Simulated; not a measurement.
# Phonon-limited resistivity of LuAl2 (Fd-3m)

Aim: how strongly do electrons couple to phonons in LuAl2 (Fd-3m), and what resistivity does that give?

Program: an electronic-structure code. Level of theory: DFT PBEsol, scalar-relativistic, plane waves, PAW. Results are calculated unless marked as measured.

**What experiment says.**

For LuAl2 (literature value for the reference compound), “Strongly hybridized electronic structure of YbAl2: An angle-resolved photoemission study” (2012, arxiv:1210.7296) quotes earlier work: Sommerfeld coefficient γ (electronic specific heat coefficient, per mol formula unit) 5.7 mJ/(mol K²).

This is a report of a sequence of runs, with most program output left out.

## Step 1: Set-up

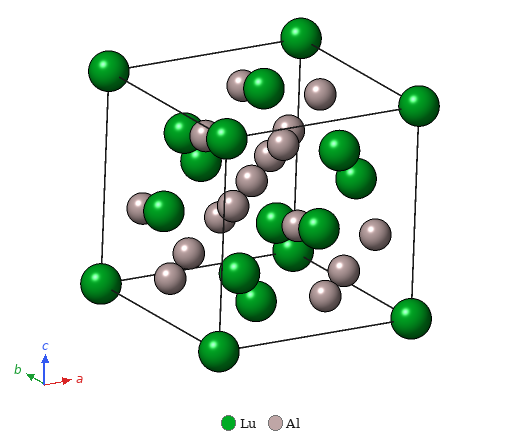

Start, viewed slightly off an axis; lutetium green, aluminium light grey. This picture shows the conventional cell, with its axes. Some periodic images of atoms are drawn too.

## Step 2: Relaxing cell and atoms

The structure is brought to rest under this functional.

Input file input.yaml:

```yaml
crystal:
  lattice:
    - [0.0, 3.8561654466, 3.8561654466]
    - [3.8561654466, 0.0, 3.8561654466]
    - [3.8561654466, 3.8561654466, 0.0]
  atoms:
    - { symbol: Lu, position: [0.5, 0.5, 0.5] }
    - { symbol: Lu, position: [0.75, 0.75, 0.75] }
    - { symbol: Al, position: [0.125, 0.125, 0.125] }
    - { symbol: Al, position: [0.625, 0.125, 0.125] }
    - { symbol: Al, position: [0.125, 0.625, 0.125] }
    - { symbol: Al, position: [0.125, 0.125, 0.625] }
kpoints:
  mp_grid: { grid: [6, 6, 6] }
hamiltonian:
  xc: pbesol
scf:
  occupations: { method: gaussian, width: 0.1 }
output:
  forces: true
  stress: true
  eigenvalues: true
relax:
  adjacent_minimum: "off"
  f_tol: 0.005
  max_steps: 80
  cell: { stress_tol: 0.05 }
```

On the command line:

```console
> dft run input.yaml --threads 16 --pin off --max-ram 61440MiB --backend cuda --events-out ev --progress --plain --runs-dir out
```

Run time: 2.5 s. Hardware: 1 × NVIDIA GB200 with 16 threads of Arm Neoverse V2, shared host; peak memory 1.1 GiB; 8.6 s of CPU time.

The steps of the relaxation:

```
step  energy less that of the first step (eV)  largest force component (eV/Å)  pressure (GPa)  volume (Å³)
   1                                   0.0000                          0.0000           -1.33       114.68
   2                                  -0.0066                          0.0000            0.66       112.11
   3                                  -0.0079                          0.0000           -0.01       112.95
  4*                                  -0.0073                          0.0000           -0.02       112.95
```

Relaxation steps marked * repeat the geometry before them on a plane-wave basis chosen anew for their cell, so energy and pressure can jump there.

Forces are held to the 48 operations that the run works with; a distortion that breaks them can't arise in this run.

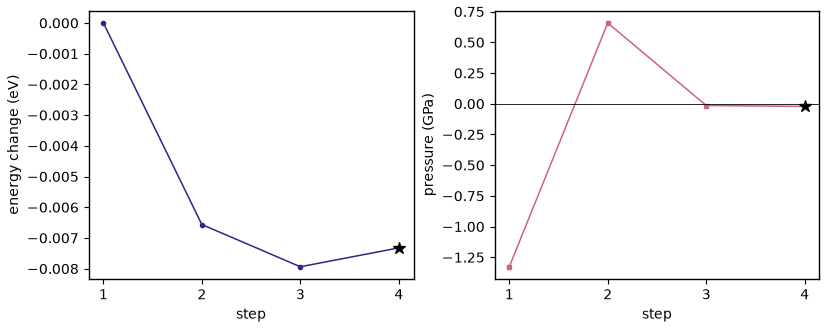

Energy and pressure along the relaxation. Stars mark steps on a basis chosen anew.

```
conventional cell, symmetrised  before  after  change
                         a (Å)   7.712  7.673  -0.5 %
                         b (Å)   7.712  7.673  -0.5 %
                         c (Å)   7.712  7.673  -0.5 %
              volume (Å³/atom)   19.11  18.83  -1.5 %
```

Final coordinates:

```xyz
6
Lattice="0.0000 3.8367 3.8367 3.8367 0.0000 3.8367 3.8367 3.8367 0.0000" Properties=species:S:1:pos:R:3 pbc="T T T"
Lu    3.8367    3.8367    3.8367
Lu    5.7550    5.7550    5.7550
Al    0.9592    0.9592    0.9592
Al    0.9592    2.8775    2.8775
Al    2.8775    0.9592    2.8775
Al    2.8775    2.8775    0.9592
```

Numbers from this step:

| Quantity | Value |
| --- | --- |
| pressure | -0.02196 GPa |
| volume per atom | 18.83 Å³ |
| metallic on mesh | yes |
| gap on the k-mesh | 0 eV |

The largest force is now zero by symmetry and the largest stress component 0.022 GPa, small enough for phonons.

## Step 3: Coupling and resistivity: q 2×2×2, k 6×6×6, scattering 12×12×12

Phonons, couplings and the Boltzmann equation in one run.

Input file input.yaml:

```yaml
crystal:
  lattice:
    - [0.0, 3.8366761489, 3.8366761489]
    - [3.8366761489, 0.0, 3.8366761489]
    - [3.8366761489, 3.8366761489, 0.0]
  atoms:
    - { symbol: Lu, position: [0.5, 0.5, 0.5] }
    - { symbol: Lu, position: [0.75, 0.75, 0.75] }
    - { symbol: Al, position: [0.125, 0.125, 0.125] }
    - { symbol: Al, position: [0.625, 0.125, 0.125] }
    - { symbol: Al, position: [0.125, 0.625, 0.125] }
    - { symbol: Al, position: [0.125, 0.125, 0.625] }
kpoints:
  mp_grid: { grid: [6, 6, 6] }
hamiltonian:
  xc: pbesol
scf:
  occupations: { method: methfessel_paxton, width: 0.2 }
output:
  eigenvalues: true
phonons:
  method: dfpt
  qmesh: [2, 2, 2]
  temperatures: { t_max: 1000, t_step: 50 }
  qpath:
    path:
      - [[0.0, 0.0, 0.0], [0.5, 0.0, 0.5], [0.625, 0.25, 0.625]]
      - [[0.375, 0.375, 0.75], [0.0, 0.0, 0.0], [0.5, 0.5, 0.5], [0.5, 0.25, 0.75], [0.5, 0.0, 0.5]]
    npoints: 6
  electrical_resistivity:
    mesh: [12, 12, 12]
    temperatures: [20.0, 50.0, 80.0, 100.0, 150.0, 200.0, 273.0, 300.0, 400.0, 500.0, 600.0, 800.0]
  superconductivity: { mesh: [12, 12, 12] }
```

It took 31 s on 1 × NVIDIA GB200 with 16 threads; peak memory 4.1 GiB.

Numbers from this step:

```yaml
zero_point_energy: 0.2243 eV/cell
share_of_imaginary_modes_in_the_plain_interpolation_between_solved_wavevectors: 0
highest_frequency_solved_or_plainly_interpolated: 429.9 cm⁻¹
mean_sound_speed: 3.449 km/s
debye_temperature_elastic: 386 K
debye_temperature_second_moment: 413 K
resistivity_at_300_k: 24.41 μΩ cm
coupling_constant_lambda: 0.3865
density_of_states_at_the_fermi_level: 1.912 states/eV a spin and cell
log_mean_phonon_energy_omega_log: 18.58 meV
transport_coupling_constant_lambda_tr: 0.4007, 0.4007, 0.4007 (xx, yy, zz)
drude_plasma_energy: 4.24, 4.24, 4.24 eV (xx, yy, zz)
resistivity_times_mean_free_path: 13.85, 13.85, 13.85 × 10⁻¹⁶ Ω m² (xx, yy, zz)
second_moment_phonon_energy_omega: 23.61 meV
```

The Eliashberg function α²F has structure finer than the step of the table below, so its rows give means over 2.5 meV, whole bins alone (the curve runs from 0.209 to 53.2 meV). Peaks (meV: height): α²F 11.48: 0.194, 13.15: 0.493, 20.66: 0.264, 29.01: 0.288, 29.84: 0.440, 30.68: 0.566, 37.78: 0.194; α²F tr 10.23: 0.212, 11.48: 0.209, 13.15: 0.504, 20.66: 0.264, 29.01: 0.299, 29.84: 0.422, 30.68: 0.490.

The Eliashberg function α²F by phonon energy; means over each step:

```
phonon energy (meV)      α²F   α²F tr
                2.5   4.9e-4   1.9e-4
                5.0  0.00358  0.00235
                7.5   0.0174   0.0146
               10.0    0.103    0.122
               12.5    0.273    0.287
               15.0   0.0273   0.0242
               17.5        0        0
               20.0   0.0742   0.0732
               22.5    0.115    0.118
               25.0    0.116    0.129
               27.5    0.141    0.158
               30.0    0.357    0.330
               32.5   0.0632   0.0499
               35.0   0.0117   0.0133
               37.5    0.136    0.145
               40.0   0.0361   0.0355
               42.5   0.0406   0.0461
               45.0   0.0220   0.0248
               47.5   0.0397   0.0509
               50.0   0.0454   0.0557
```

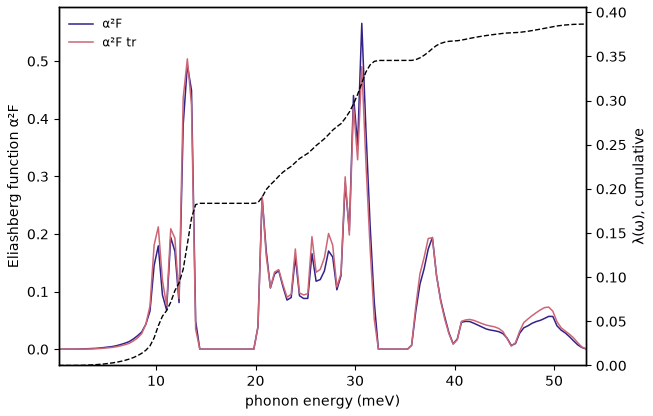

Eliashberg function α²F against phonon energy. The dashed line is the running λ.

By its own test the run is not converged in the mesh. λ = 0.387 and 24.4 μΩ cm at 300 K.

(Continued in part 2 of 2.)

[Logs are printed without paths, hosts, clocks, repeated set-up lines and the standing remarks that a program may print on its own settings, such as how far it seeks lower states.]

[Hosts, paths, dates, database ids (printed as entryN), source tags and the programs' standing remarks are cut or masked in the printed files.]
